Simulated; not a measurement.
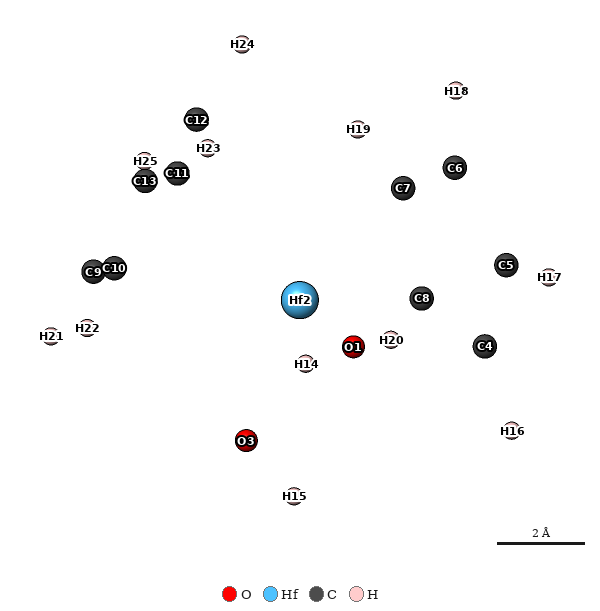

Figure 1. The structure (ball-and-stick view, seen at a tilt; atoms are numbered from 1 in the order of the input). Sticks are drawn by distance; a stretched bond gets none, so the picture shows separate pieces.

## C10H12HfO2: single-point calculation

C10H12HfO2, computed with RKS CAM-B3LYP-d3bjatm/def2-TZVPD.

Some settings of this run were made unusual or wrong on purpose. The geometry comes from this level: PBE0-D4/def2-TZVP. Figures and captions count atoms from 1; the log counts them from 0 in places.

## Log
```
Functional definition: CAM-B3LYP
  name "CAM-B3LYP"
  cite "Yanai, Tew & Handy, Chem. Phys. Lett. 393, 51 (2004) doi:10.1016/j.cplett.2004.06.011"
  cite "Iikura, Tsuneda, Yanai & Hirao, J. Chem. Phys. 115, 3540 (2001) doi:10.1063/1.1383587"
  cite "Becke, Phys. Rev. A 38, 3098 (1988) doi:10.1103/PhysRevA.38.3098"
  cite "Lee, Yang & Parr, Phys. Rev. B 37, 785 (1988) doi:10.1103/PhysRevB.37.785"
  cite "Vosko, Wilk & Nusair, Can. J. Phys. 58, 1200 (1980) doi:10.1139/p80-159"
  parameter alpha = 0.19
  parameter beta = 0.46
  parameter omega = 0.33/bohr
  parameter ac = 0.81
  # Exact exchange under (alpha + beta erf(omega r))/r, Becke's under what is left of 1/r.
  exchange = (1 - alpha - beta)*b88_x + beta*b88_x_sr(omega) + alpha*exact_x + beta*exact_x_lr(omega)
  correlation = (1 - ac)*vwn5_c + ac*lyp_c
3125 factors; their error is unknown
1275 factors; integrals over basis functions are off by at most 3.0e-5 eV
mean field evaluation 1: about -15807.9623 eV, gradient 1.1e2 eV
mean field evaluation 2: about -14999.5419 eV, gradient 3.8e2 eV
mean field evaluation 4: about -15426.4109 eV, gradient 2.7e2 eV
mean field evaluation 8: about -15844.4215 eV, gradient 2.4e1 eV
mean field evaluation 16: about -15846.8025 eV, gradient 3.9e-5 eV
mean field evaluation 32: about -15846.2938 eV, gradient 5.7e0 eV
mean field -15846.80246345 eV, -582.3592491832 hartree, gradient 6.2e-6 eV, S^2 0.000000; 6 other end points of the search recorded, 0 dependent functions left out
the calculation of the forces begins
reference -15846.80283161 eV, -582.3592627128 hartree; 50, 50 occupied and 551, 551 virtual orbitals, 3125 factors
Total energy: -15847.42955096 eV, -582.3822942242 hartree
Atom 0 at    -1.274283    -0.478523    -4.242686 Å, force     2.917677     0.891301    -2.221174 eV/Å
Atom 1 at     0.084983    -0.663846    -0.741803 Å, force     0.134722    -1.066051    -1.192378 eV/Å
Atom 2 at     1.841025    -3.988548    -0.752135 Å, force    -2.696226    -2.623357     0.292782 eV/Å
Atom 3 at    -3.833819    -3.057600     0.716584 Å, force    -0.250598    -1.450011    -0.773410 eV/Å
Atom 4 at    -4.714232    -0.712826    -0.174536 Å, force    -0.733969     0.321108    -1.422396 eV/Å
Atom 5 at    -3.766953     1.189242     1.424176 Å, force    -0.131889     1.399755    -0.170047 eV/Å
Atom 6 at    -2.336654     0.004897     3.354900 Å, force     0.758206     0.641617     0.974953 eV/Å
Atom 7 at    -2.379049    -2.613835     2.915553 Å, force     0.882264    -0.962534     0.880726 eV/Å
Atom 8 at     4.745777     0.442272    -0.106766 Å, force     0.861699    -1.356016     0.278912 eV/Å
Atom 9 at     4.045424     1.480734    -2.451957 Å, force     0.516261    -0.577356    -1.470767 eV/Å
Atom 10 at     2.284460     3.440073    -1.996255 Å, force    -0.866545     0.877339    -0.983277 eV/Å
Atom 11 at     1.875493     3.581225     0.623898 Å, force    -0.945424     0.807070     0.626456 eV/Å
Atom 12 at     3.386527     1.705794     1.797331 Å, force    -0.014064    -0.307886     1.380842 eV/Å
Atom 13 at    -0.248984    -0.116812    -5.685979 Å, force    -2.455813    -0.904708     3.805696 eV/Å
Atom 14 at     0.970962    -5.570067    -0.669572 Å, force     2.044593     4.136888    -0.199648 eV/Å
Atom 15 at    -4.201483    -4.873070    -0.141375 Å, force     0.597714     2.958604     1.388912 eV/Å
Atom 16 at    -5.791176    -0.414335    -1.878949 Å, force     1.804021    -0.489856     2.778995 eV/Å
Atom 17 at    -4.102848     3.193095     1.231115 Å, force     0.559517    -3.223972     0.285042 eV/Å
Atom 18 at    -1.386724     0.947821     4.894576 Å, force    -1.495630    -1.527087    -2.491753 eV/Å
Atom 19 at    -1.419696    -4.029024     4.029785 Å, force    -1.540389     2.309998    -1.819718 eV/Å
Atom 20 at     5.984992    -1.152482     0.167210 Å, force    -2.067353     2.594835    -0.455789 eV/Å
Atom 21 at     4.730497     0.873459    -4.276527 Å, force    -1.114108     0.980693     2.972605 eV/Å
Atom 22 at     1.367802     4.588016    -3.412761 Å, force     1.471587    -1.877888     2.308997 eV/Å
Atom 23 at     0.634170     4.891044     1.575605 Å, force     1.968033    -2.123953    -1.546839 eV/Å
Atom 24 at     3.503807     1.333297     3.800552 Å, force    -0.204286     0.571468    -3.227722 eV/Å
Dipole moment:    -0.146114     1.144503     1.280477 e Å
```

This output came from the following input.

## Input file
```yaml
crystal:
  periodic: [false, false, false]
  atoms:
    - {symbol: O, position_ang: [-1.274283, -0.478523, -4.242686]}
    - {symbol: Hf, position_ang: [0.084983, -0.663846, -0.741803]}
    - {symbol: O, position_ang: [1.841025, -3.988548, -0.752135]}
    - {symbol: C, position_ang: [-3.833819, -3.057600, 0.716584]}
    - {symbol: C, position_ang: [-4.714232, -0.712826, -0.174536]}
    - {symbol: C, position_ang: [-3.766953, 1.189242, 1.424176]}
    - {symbol: C, position_ang: [-2.336654, 0.004897, 3.354900]}
    - {symbol: C, position_ang: [-2.379049, -2.613835, 2.915553]}
    - {symbol: C, position_ang: [4.745777, 0.442272, -0.106766]}
    - {symbol: C, position_ang: [4.045424, 1.480734, -2.451957]}
    - {symbol: C, position_ang: [2.284460, 3.440073, -1.996255]}
    - {symbol: C, position_ang: [1.875493, 3.581225, 0.623898]}
    - {symbol: C, position_ang: [3.386527, 1.705794, 1.797331]}
    - {symbol: H, position_ang: [-0.248984, -0.116812, -5.685979]}
    - {symbol: H, position_ang: [0.970962, -5.570067, -0.669572]}
    - {symbol: H, position_ang: [-4.201483, -4.873070, -0.141375]}
    - {symbol: H, position_ang: [-5.791176, -0.414335, -1.878949]}
    - {symbol: H, position_ang: [-4.102848, 3.193095, 1.231115]}
    - {symbol: H, position_ang: [-1.386724, 0.947821, 4.894576]}
    - {symbol: H, position_ang: [-1.419696, -4.029024, 4.029785]}
    - {symbol: H, position_ang: [5.984992, -1.152482, 0.167210]}
    - {symbol: H, position_ang: [4.730497, 0.873459, -4.276527]}
    - {symbol: H, position_ang: [1.367802, 4.588016, -3.412761]}
    - {symbol: H, position_ang: [0.634170, 4.891044, 1.575605]}
    - {symbol: H, position_ang: [3.503807, 1.333297, 3.800552]}
basis:
  gaussian: {orbitals: def2-TZVPD}
hamiltonian: {xc: {name: CAM-B3LYP}, dispersion: d3bjatm}
output: {forces: true}
```

Launched with:
```bash
dft run in.yaml --threads 11 --pin off --events-out ev --progress --plain --max-ram 174080MiB --backend cuda --devices 0, --max-vram 75GiB
```

## What the run reported

```tsv
quantity	value
outcome	converged
total energy	−15847.4296 eV
mean-field energy	−15846.8028 eV
dispersion energy	−0.6267 eV
SCF solution under orbital rotations	stable
largest force (length of the vector)	4.619 eV/Å
dipole moment	8.28 D
hardware	11 CPU threads, shared host
wall time	13 s (CPU time 22 s)
peak memory	1.8 GiB
```

## Diagnosis

This input holds a deliberate fault: the coordinates are scaled as if typed in the wrong unit. The program still converged, but the numbers can't be taken as results for the intended system.

Hardware: one NVIDIA H100 GPU, with 11 threads of AMD EPYC 7R13. The machine was shared, and the program was a development build.
